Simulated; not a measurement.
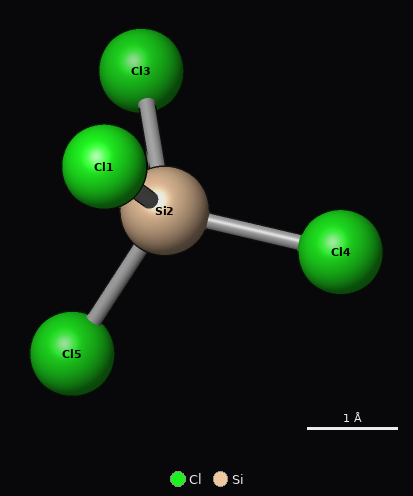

*The starting structure (ball-and-stick view, seen at a tilt; atoms are numbered from 1 in the order of the input).*

Bond lengths as drawn: Cl–Si 2.02 Å.

# Geometry relaxation, with input and output: SiCl$_{4}$

System: SiCl$_{4}$.
Method: RKS PBE0-D4/def2-TZVP.

Figures and captions count atoms from 1; the log counts them from 0 in places.

What the program printed
```
Functional definition: PBE0
  name "PBE0"
  cite "Adamo & Barone, J. Chem. Phys. 110, 6158 (1999) doi:10.1063/1.478522"
  cite "Perdew, Burke & Ernzerhof, Phys. Rev. Lett. 77, 3865 (1996) doi:10.1103/PhysRevLett.77.3865"
  parent pbe
  parameter a = 0.25
  parameter kappa = 0.804
  parameter beta = 0.06672455060314922
  exchange = (1 - a)*pbe_x(kappa = kappa, mu = beta*pi^2/3) + a*exact_x
  correlation = pbe_c(beta = beta)
1340 factors; their error is unknown
mean field evaluation 1: about -57955.3752 eV, gradient 1.7e1 eV
mean field evaluation 2: about -57955.6170 eV, gradient 1.5e1 eV
mean field evaluation 4: about -57955.9757 eV, gradient 9.8e-1 eV
mean field evaluation 8: about -57956.1583 eV, gradient 8.8e-3 eV
mean field -57956.15830344 eV, -2129.8495335562 hartree, gradient 1.3e-5 eV, S^2 0.000000; 0 other end points of the search recorded, 0 dependent functions left out
the calculation of the forces begins
reference -57956.15833135 eV, -2129.8495345819 hartree; 41, 41 occupied and 144, 144 virtual orbitals, 1340 factors
relax step   1: F+E_penalty+E_count = -57956.38994898 eV  Δ(F+E_penalty+E_count) = +0.000e0 eV  max|allowed force component| = 5.487e-2 eV/Å  Δτ_max = 0.0000 Å  (25 SCF iters, accepted)
these checks for a lower state are left out or cut short: starts, cluster_reference, orbital_swaps, neighbouring_geometries, increment
1340 factors; their error is unknown
mean field evaluation 16: about -57955.9784 eV, gradient 1.3e-4 eV
mean field -57956.15834030 eV, -2129.8495349108 hartree, gradient 5.5e-5 eV, S^2 0.000000; 0 other end points of the search recorded, 0 dependent functions left out
the calculation of the forces begins
reference -57956.15836820 eV, -2129.8495359364 hartree; 41, 41 occupied and 144, 144 virtual orbitals, 1340 factors
relax step   2: F+E_penalty+E_count = -57956.39000245 eV  Δ(F+E_penalty+E_count) = -5.347e-5 eV  max|allowed force component| = 6.151e-3 eV/Å  Δτ_max = 0.0026 Å  (28 SCF iters, accepted)
these checks for a lower state are left out or cut short: starts, cluster_reference, orbital_swaps, neighbouring_geometries, increment
1340 factors; their error is unknown
mean field -57956.15835091 eV, -2129.8495353009 hartree, gradient 3.2e-5 eV, S^2 0.000000; 0 other end points of the search recorded, 0 dependent functions left out
the calculation of the forces begins
reference -57956.15837882 eV, -2129.8495363266 hartree; 41, 41 occupied and 144, 144 virtual orbitals, 1340 factors
relax step   3: F+E_penalty+E_count = -57956.39000957 eV  Δ(F+E_penalty+E_count) = -7.116e-6 eV  max|allowed force component| = 2.536e-4 eV/Å  Δτ_max = 0.0008 Å  (20 SCF iters, accepted)
1340 factors; their error is unknown
mean field evaluation 32: about -57955.9784 eV, gradient 9.3e-2 eV
```

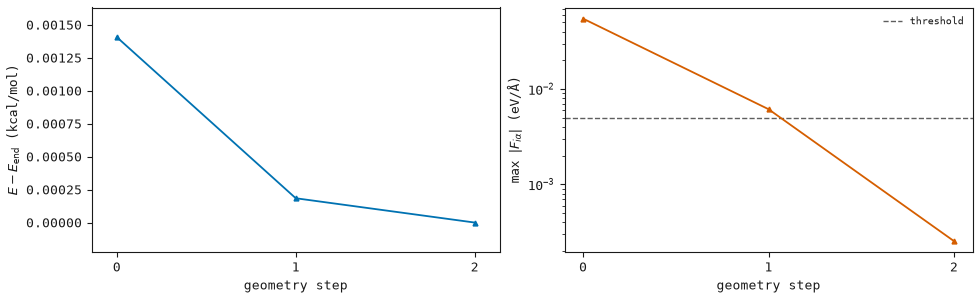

*Progress of the relaxation, step by step (the first geometry is step 0 here and step 1 in the log).*

No atom moves by more than 0.005 Å after the best rigid fit. After 2 geometry steps the energy has fallen by next to nothing (0.0 kcal/mol). The largest force component goes from 0.055 to 0.00025 eV/Å.

```
mean field -57956.15835091 eV, -2129.8495353009 hartree, gradient 3.2e-5 eV, S^2 0.000000; 1 other end points of the search recorded, 0 dependent functions left out
the calculation of the forces begins
reference -57956.15837882 eV, -2129.8495363266 hartree; 41, 41 occupied and 144, 144 virtual orbitals, 1340 factors
Total energy: -57956.39003748 eV, -2129.8580496253 hartree
Atom 0 at    -0.084560     0.022107    -0.568697 Å, force    -0.000041     0.000004    -0.000254 eV/Å
Atom 1 at    -0.406136     0.054201    -2.564184 Å, force    -0.000007     0.000001    -0.000043 eV/Å
Atom 2 at    -0.202862    -1.813794    -3.309613 Å, force    -0.000000     0.000095     0.000103 eV/Å
Atom 3 at    -2.275737     0.727779    -2.934690 Å, force     0.000108    -0.000036     0.000084 eV/Å
Atom 4 at     0.938612     1.280716    -3.443793 Å, force    -0.000060    -0.000065     0.000110 eV/Å
Dipole moment:     0.000002    -0.000000     0.000011 e Å
```

Trajectory as extended XYZ (Å, eV, eV/Å), 3 frames, from step=1 to step=3
```
5
Properties=species:S:1:pos:R:3:forces:R:3 step=1 energy=-57956.38995
Cl   -0.0846    0.0221   -0.5687   -0.0054   0.0005  -0.0332
Si   -0.4065    0.0542   -2.5662    0.0088  -0.0008   0.0549
Cl   -0.2027   -1.8143   -3.3090   -0.0005  -0.0036  -0.0074
Cl   -2.2761    0.7279   -2.9340   -0.0047   0.0014  -0.0066
Cl    0.9391    1.2810   -3.4432    0.0017   0.0025  -0.0076
5
Properties=species:S:1:pos:R:3:forces:R:3 step=2 energy=-57956.39000
Cl   -0.0844    0.0221   -0.5679   -0.0010   0.0001  -0.0062
Si   -0.4060    0.0542   -2.5636    0.0000   0.0000  -0.0003
Cl   -0.2030   -1.8133   -3.3100    0.0010  -0.0042   0.0019
Cl   -2.2754    0.7276   -2.9352   -0.0035   0.0014   0.0028
Cl    0.9382    1.2804   -3.4442    0.0035   0.0026   0.0017
5
Properties=species:S:1:pos:R:3:forces:R:3 step=3 energy=-57956.39001
Cl   -0.0846    0.0221   -0.5687    0.0000   0.0000  -0.0003
Si   -0.4061    0.0542   -2.5642    0.0000   0.0000   0.0000
Cl   -0.2029   -1.8138   -3.3096    0.0000   0.0001   0.0001
Cl   -2.2757    0.7278   -2.9347    0.0001   0.0000   0.0001
Cl    0.9386    1.2807   -3.4438   -0.0001  -0.0001   0.0001
```

This output came from the following input.

Input
```yaml
crystal:
  periodic: [false, false, false]
  atoms:
    - {symbol: Cl, position_ang: [-0.084559, 0.022115, -0.568680]}
    - {symbol: Si, position_ang: [-0.406454, 0.054229, -2.566161]}
    - {symbol: Cl, position_ang: [-0.202683, -1.814258, -3.308986]}
    - {symbol: Cl, position_ang: [-2.276056, 0.727926, -2.933962]}
    - {symbol: Cl, position_ang: [0.939069, 1.280997, -3.443188]}
basis:
  gaussian: {orbitals: def2-TZVP}
hamiltonian: {xc: pbe0, dispersion: d4}
relax: {f_tol: 0.005, max_steps: 200}
```

Command:
```bash
dft run in.yaml --threads 4 --pin off --events-out ev --progress --plain --max-ram 66560MiB --backend cuda --devices 0, --max-vram 37GiB
```

Key numbers

| quantity | value |
| --- | --- |
| outcome | converged |
| total energy | −57956.3900 eV |
| mean-field energy | −57956.1584 eV |
| dispersion energy | −0.2317 eV |
| SCF solution under orbital rotations | stable |
| largest force (length of the vector) at the end | under 0.001 eV/Å |
| dipole moment | 0.00 D |
| hardware | 4 CPU threads and a GPU, shared host |
| wall time | 6.5 s (CPU time 7 s) |
| peak memory | 0.87 GiB |

Hardware used: one NVIDIA H100 GPU, with 4 threads of AMD EPYC 7R13. The machine and GPU were shared with other jobs. The program was a development build.
